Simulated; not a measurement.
# Lattice dynamics of TiBrO (Pmmn)

Wanted: phonon frequencies of TiBrO (Pmmn) and what follows from them.

Calculated with an electronic-structure code; DFT PBEsol, scalar-relativistic, plane waves, PAW.

**Measured values to reproduce.**

For TiOBr, high-temperature orthorhombic (single crystal, chemical vapour transport, 100 K), “Symmetry disquisition on the TiOX phase diagram” (2007, arxiv:0704.0170) gives, by polarised Raman, 532 nm: Raman mode (Ag mode 1 (mainly Br motion along c)) 142.7 cm⁻¹; Raman mode (Ag mode 2 (mainly Ti motion along c)) 329.8 cm⁻¹; Raman mode (Ag mode 3 (mainly O motion along c)) 389.9 cm⁻¹.

This is a report of a sequence of runs, with most program output left out.

**1. The structure**

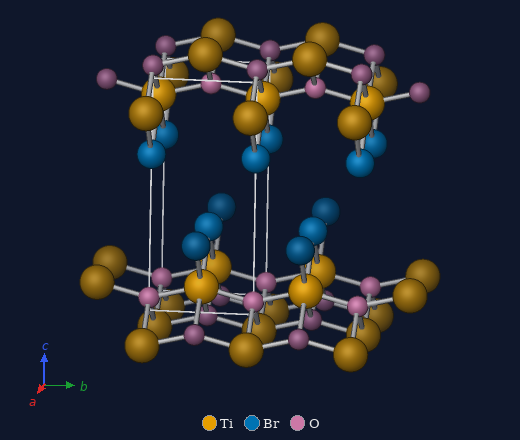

Start, viewed slightly off an axis; titanium orange, bromine blue, oxygen pink. 1×2×1 cells are drawn. Some periodic images of atoms are drawn too.

**2. Coarse relaxation**

The start is far from rest, so a relaxation with loose tolerances brings it close first.

Contents of input.yaml:

```yaml
crystal:
  lattice:
    - [3.487, 0.0, 0.0]
    - [0.0, 3.787, 0.0]
    - [0.0, 0.0, 8.529]
  atoms:
    - { symbol: Ti, position: [0.0, 0.5, 0.1108] }
    - { symbol: Ti, position: [0.5, 0.0, 0.8892] }
    - { symbol: Br, position: [0.5, 0.5, 0.328] }
    - { symbol: Br, position: [0.0, 0.0, 0.672] }
    - { symbol: O, position: [0.5, 0.5, 0.945] }
    - { symbol: O, position: [0.0, 0.0, 0.055] }
kpoints:
  mp_grid: { grid: [6, 6, 4] }
hamiltonian:
  xc: pbesol
scf:
  occupations: { method: gaussian, width: 0.1 }
output:
  forces: true
  stress: true
  eigenvalues: true
relax:
  adjacent_minimum: "off"
  f_tol: 0.05
  max_steps: 80
  cell: { stress_tol: 0.5 }
```

The run is started by

```console
$ dft run input.yaml --threads 16 --pin off --max-ram 61440MiB --backend cuda --events-out ev --progress --plain --runs-dir out
```

Run time: 6 s. Hardware: 1 × NVIDIA GB200 with 16 threads of Arm Neoverse V2, shared host; peak memory 1.1 GiB; 16 s of CPU time.

This run has no spin polarisation, although Ti can carry a moment.

The steps of the relaxation:

| step | energy less that of the first step (eV) | largest force component (eV/Å) | pressure (GPa) | volume (Å³) |
| --- | --- | --- | --- | --- |
| 1 | 0.0000 | 0.7147 | -4.02 | 112.63 |
| 2 | -0.1915 | 0.5464 | -0.42 | 108.26 |
| 3 | -0.3231 | 0.7891 | 1.60 | 108.21 |
| 4 | -0.4305 | 0.2297 | 2.96 | 111.14 |
| 5 | -0.6100 | 0.2302 | 0.33 | 113.87 |
| 6 | -0.6153 | 0.0523 | -0.05 | 113.88 |
| 7 | -0.6190 | 0.0549 | -0.26 | 112.67 |
| 8 | -0.6218 | 0.0226 | -0.13 | 111.83 |
| 9 | -0.6274 | 0.0204 | 0.12 | 109.04 |
| 10 | -0.6274 | 0.0206 | 0.11 | 109.04 |

The log counts 1 steps on a newly chosen plane-wave basis, not all of them marked here; energy and pressure can jump at such steps.

Forces are held to the 8 operations that the run works with; a distortion that breaks them can't arise in this run.

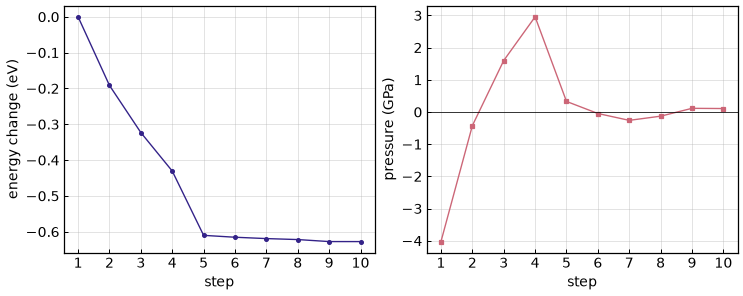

Energy and pressure along the relaxation.

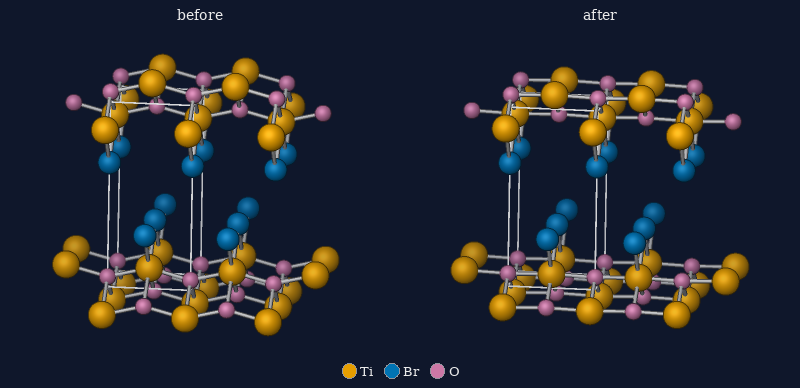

The structure before and after the relaxation, drawn at the same scale.

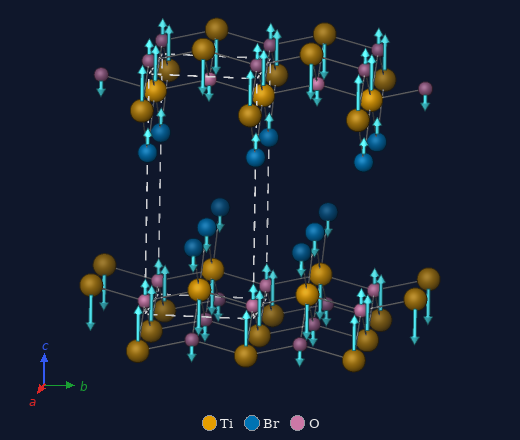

Displacements in the relaxation, exaggerated, measured against the changing cell; the longest in the cell stands for 0.27 Å. 1×2×1 cells are drawn. Some periodic images of atoms are drawn too.

| conventional cell, symmetrised | before | after | change |
| --- | --- | --- | --- |
| a (Å) | 3.487 | 3.328 | -4.6 % |
| b (Å) | 3.787 | 3.970 | +4.8 % |
| c (Å) | 8.529 | 8.253 | -3.2 % |
| volume (Å³/atom) | 18.77 | 18.17 | -3.2 % |

The atoms that moved most (Å, as changes of fractional coordinates times the final cell):

| atom | dx | dy | dz | length |
| --- | --- | --- | --- | --- |
| Ti2 | 0.000 | 0.000 | 0.269 | 0.269 |
| Ti1 | 0.000 | 0.000 | -0.269 | 0.269 |
| Br3 | 0.000 | 0.000 | -0.128 | 0.128 |
| Br4 | 0.000 | 0.000 | 0.128 | 0.128 |
| O5 | 0.000 | 0.000 | -0.123 | 0.123 |
| O6 | 0.000 | 0.000 | 0.123 | 0.123 |

Final coordinates:

```xyz
6
Lattice="3.3281 0.0000 0.0000 0.0000 3.9697 0.0000 0.0000 0.0000 8.2529" Properties=species:S:1:pos:R:3 pbc="T T T"
Ti    0.0000    1.9849    0.6451
Ti    1.6641    0.0000    7.6077
Br    1.6641    1.9849    2.5791
Br    0.0000    0.0000    5.6737
O     1.6641    1.9849    7.6756
O     0.0000    0.0000    0.5773
```

Numbers from this step:

| Quantity | Value |
| --- | --- |
| pressure | 0.1091 GPa |
| volume per atom | 18.17 Å³ |
| gap on the k-mesh | 0 eV |

In this step the volume went from 18.77 to 18.17 Å³/atom.

**3. Bringing the structure to rest**

The cell and atoms are relaxed, since residual forces and stress would shift the frequencies.

Contents of input.yaml:

```yaml
crystal:
  lattice:
    - [3.3281421778, 0.0, 0.0]
    - [0.0, 3.9697274983, 0.0]
    - [0.0, 0.0, 8.2528691389]
  atoms:
    - { symbol: Ti, position: [0.0, 0.5, 0.0781698586] }
    - { symbol: Ti, position: [0.5, 0.0, 0.9218301414] }
    - { symbol: Br, position: [0.5, 0.5, 0.312512464] }
    - { symbol: Br, position: [0.0, 0.0, 0.687487536] }
    - { symbol: O, position: [0.5, 0.5, 0.9300481257] }
    - { symbol: O, position: [0.0, 0.0, 0.0699518743] }
kpoints:
  mp_grid: { grid: [10, 8, 4] }
hamiltonian:
  xc: pbesol
scf:
  occupations: { method: gaussian, width: 0.1 }
output:
  forces: true
  stress: true
  eigenvalues: true
relax:
  adjacent_minimum: "off"
  f_tol: 0.005
  max_steps: 80
  cell: { stress_tol: 0.05 }
```

Wall time 6.8 s (1 × NVIDIA GB200 with 16 threads); peak memory 1.1 GiB; 22 s of CPU time.

Step by step:

| step | energy less that of the first step (eV) | largest force component (eV/Å) | pressure (GPa) | volume (Å³) |
| --- | --- | --- | --- | --- |
| 1 | 0.0000 | 0.2468 | 0.21 | 109.04 |
| 2 | -0.0076 | 0.2133 | -0.12 | 109.18 |
| 3 | 0.0989 | 1.0478 | -0.69 | 111.16 |
| 4 | -0.0283 | 0.1176 | -0.52 | 109.74 |
| 5 | -0.0285 | 0.1712 | 0.69 | 109.10 |
| 6 | -0.0313 | 0.0073 | -0.09 | 109.76 |
| 7 | -0.0315 | 0.0030 | 0.06 | 109.64 |
| 8 | -0.0313 | 0.0032 | 0.01 | 109.77 |
| 9* | -0.0325 | 0.0031 | 0.03 | 109.77 |

Relaxation steps marked * repeat the geometry before them on a plane-wave basis chosen anew for their cell, so energy and pressure can jump there. Relaxation steps 3, 5 were tried and not accepted.

The run keeps the 8 symmetry operations that it works with, so distortions that break them were not tested.

| conventional cell, symmetrised | before | after | change |
| --- | --- | --- | --- |
| a (Å) | 3.328 | 3.344 | +0.5 % |
| b (Å) | 3.970 | 4.024 | +1.4 % |
| c (Å) | 8.253 | 8.158 | -1.1 % |
| volume (Å³/atom) | 18.17 | 18.29 | +0.7 % |

The atoms that moved most (Å, as changes of fractional coordinates times the final cell):

| atom | dx | dy | dz | length |
| --- | --- | --- | --- | --- |
| Ti2 | 0.000 | 0.000 | 0.046 | 0.046 |
| Ti1 | 0.000 | 0.000 | -0.046 | 0.046 |
| O5 | 0.000 | 0.000 | 0.029 | 0.029 |
| O6 | 0.000 | 0.000 | -0.029 | 0.029 |

The relaxed structure:

```xyz
6
Lattice="3.3436 0.0000 0.0000 0.0000 4.0240 0.0000 0.0000 0.0000 8.1583" Properties=species:S:1:pos:R:3 pbc="T T T"
Ti    0.0000    2.0120    0.5918
Ti    1.6718    0.0000    7.5665
Br    1.6718    2.0120    2.5491
Br    0.0000    0.0000    5.6092
O     1.6718    2.0120    7.6170
O     0.0000    0.0000    0.5413
```

This step gave:

- pressure: 0.03173 GPa
- volume per atom: 18.29 Å³

In this step the volume went from 18.17 to 18.29 Å³/atom.

**4. Tight relaxation**

Phonons need a cell at rest on their own settings, so the relaxation is repeated with tight tolerances on forces and stress, using the mesh and the filling of the phonon run that follows.

Contents of input.yaml:

```yaml
crystal:
  lattice:
    - [3.3435731001, 0.0, 0.0]
    - [0.0, 4.0240270019, 0.0]
    - [0.0, 0.0, 8.1583000363]
  atoms:
    - { symbol: Ti, position: [0.0, 0.5, 0.0725398605] }
    - { symbol: Ti, position: [0.5, 0.0, 0.9274601395] }
    - { symbol: Br, position: [0.5, 0.5, 0.3124593792] }
    - { symbol: Br, position: [0.0, 0.0, 0.6875406208] }
    - { symbol: O, position: [0.5, 0.5, 0.9336514361] }
    - { symbol: O, position: [0.0, 0.0, 0.0663485639] }
kpoints:
  mp_grid: { grid: [10, 8, 4] }
hamiltonian:
  xc: pbesol
scf:
  occupations: { method: methfessel_paxton, width: 0.15 }
output:
  forces: true
  stress: true
  eigenvalues: true
relax:
  adjacent_minimum: "off"
  f_tol: 0.001
  max_steps: 60
  cell: { stress_tol: 0.01 }
```

It took 6 s on 1 × NVIDIA GB200 with 16 threads; peak memory 1.1 GiB.

Little changed from the start: no atom moved by 0.005 Å and no cell edge by 0.1 %.

Numbers from this step:

- pressure: -2.68e-4 GPa
- volume per atom: 18.30 Å³

The largest force component left is 0.27 meV/Å and the pressure is 0.000 GPa, within the tolerances set. The cell now holds 18.30 Å³/atom.

**5. Zone-centre response**

The zone centre is the only wavevector solved here; it holds the modes that light can see, as far as symmetry allows. No field response is asked, since the mesh shows no gap.

Contents of input.yaml:

```yaml
crystal:
  lattice:
    - [3.3444709971, 0.0, 0.0]
    - [0.0, 4.0259737276, 0.0]
    - [0.0, 0.0, 8.1525945742]
  atoms:
    - { symbol: Ti, position: [0.0, 0.5, 0.0723077524] }
    - { symbol: Ti, position: [0.5, 0.0, 0.9276922476] }
    - { symbol: Br, position: [0.5, 0.5, 0.3124993922] }
    - { symbol: Br, position: [0.0, 0.0, 0.6875006078] }
    - { symbol: O, position: [0.5, 0.5, 0.9336574163] }
    - { symbol: O, position: [0.0, 0.0, 0.0663425837] }
kpoints:
  mp_grid: { grid: [10, 8, 4] }
hamiltonian:
  xc: pbesol
scf:
  occupations: { method: methfessel_paxton, width: 0.15 }
output:
  eigenvalues: true
phonons:
  method: dfpt
```

Elapsed: 4.9 s, on 1 × NVIDIA GB200 with 16 threads; peak memory 3.3 GiB.

This step gave:

| Item | Value |
| --- | --- |
| sum-rule residual before enforcement | 1.23e-4 eV/Å² |
| point group | mmm |
| highest optical mode at the zone centre (no LO-TO term) | 562.5 cm⁻¹ |
| lowest optical zone-centre mode | 66.79 cm⁻¹ |

Patterns of degenerate modes are one choice out of their space. Modes at Γ, with each element's share of the kinetic energy:

| mode | frequency (cm⁻¹) | symmetry | Ti % | Br % | O % |
| --- | --- | --- | --- | --- | --- |
| 1 | 0.0 | acoustic | 33 | 56 | 11 |
| 2 | 0.0 | acoustic | 33 | 56 | 11 |
| 3 | 0.0 | acoustic | 33 | 56 | 11 |
| 4 | 66.8 | B3g | 1 | 99 | 0 |
| 5 | 97.1 | B2g | 3 | 97 | 0 |
| 6 | 101.2 | B2u | 42 | 44 | 14 |
| 7 | 132.9 | Ag | 17 | 82 | 1 |
| 8 | 145.8 | B3u | 45 | 44 | 11 |
| 9 | 192.7 | B2g | 86 | 3 | 11 |
| 10 | 225.0 | B3g | 84 | 1 | 14 |
| 11 | 259.9 | B1u | 43 | 44 | 13 |
| 12 | 309.5 | Ag | 79 | 18 | 3 |
| 13 | 414.9 | Ag | 4 | 0 | 96 |
| 14 | 471.7 | B2g | 12 | 0 | 88 |
| 15 | 475.1 | B1u | 24 | 0 | 76 |
| 16 | 490.7 | B3u | 22 | 0 | 78 |
| 17 | 539.0 | B2u | 25 | 0 | 75 |
| 18 | 562.5 | B3g | 15 | 0 | 85 |

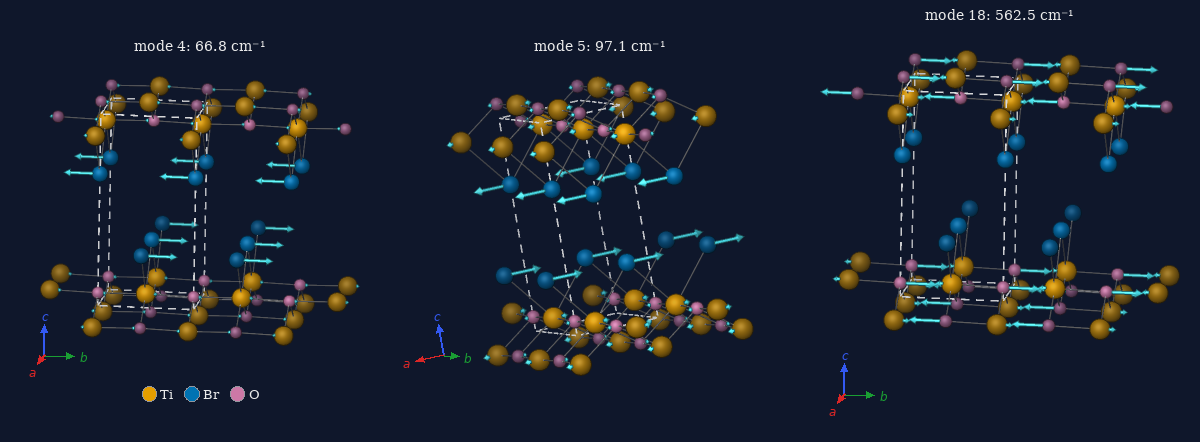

Displacement patterns of modes 4, 5 and 18 at Γ; arrows are exaggerated. 1×2×1 cells are drawn. Some periodic images of atoms are drawn too.

Before it was imposed, the acoustic sum rule was missed by 1.2e-4 eV/Å². Small misses are needed for a sound result but don't prove that mesh and cutoff are converged. The lowest optical mode is real, 66.8 cm⁻¹.

**6. What came out**

| Quantity | Value |
| --- | --- |
| space group after relaxation (within 0.01 Å) | Pmmn |
| volume per atom | 18.3 Å³ |
| electronic character | no gap on this mesh |
| highest optical mode at the zone centre (no LO-TO term) | 562 cm⁻¹ |
| lowest optical zone-centre mode | 66.8 cm⁻¹ |
| imaginary modes at Γ (the only wavevector solved) | none |

The structure is stable against zone-centre distortions, since no mode there is imaginary; other wavevectors were not solved, so zone-boundary instabilities are untested. The optical modes at Γ span 67 to 562 cm⁻¹. No dispersion was computed. The highest mode in this list at Γ, 562.5 cm⁻¹, is mostly motion of O (85 % of the kinetic energy). With no gap, or one that is small against the smearing, the frequencies hang on the k mesh and the smearing, most of all near Kohn anomalies. These are harmonic frequencies at zero temperature: anharmonic shifts, linewidths and thermal expansion are left out.

Calculation against experiment:

| quantity | measured | PBEsol, PAW |
| --- | --- | --- |
| Raman mode, Ag mode 1 (mainly Br motion … (cm⁻¹) | 142.7 | 133 (-6.9 %) |
| Raman mode, Ag mode 2 (mainly Ti motion … (cm⁻¹) | 329.8 | 310 (-6.2 %) |
| Raman mode, Ag mode 3 (mainly O motion … (cm⁻¹) | 389.9 | 415 (+6.4 %) |

Measured values from arxiv:0704.0170 (2007).

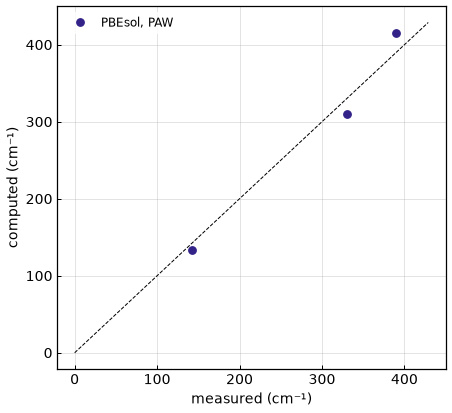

Computed against measured frequencies; the dashed line marks agreement.

Verdict: Measured modes were matched to the nearest mode of that symmetry; at PBEsol, PAW, 3 of them have a partner, and the computed frequencies miss them by 6.5 % on average (mean signed -2.2 %). The magnetic state of these runs (no moments) need not be that of the sample, so the match is not graded. Zero-point motion and thermal expansion (measured at up to 100 K) are not in the computed Raman mode.

[Logs are printed without paths, hosts, clocks, repeated set-up lines and the standing remarks that a program may print on its own settings, such as how far it seeks lower states.]

[Hosts, paths, dates, database ids (printed as entryN), source tags and the programs' standing remarks are cut or masked in the printed files.]
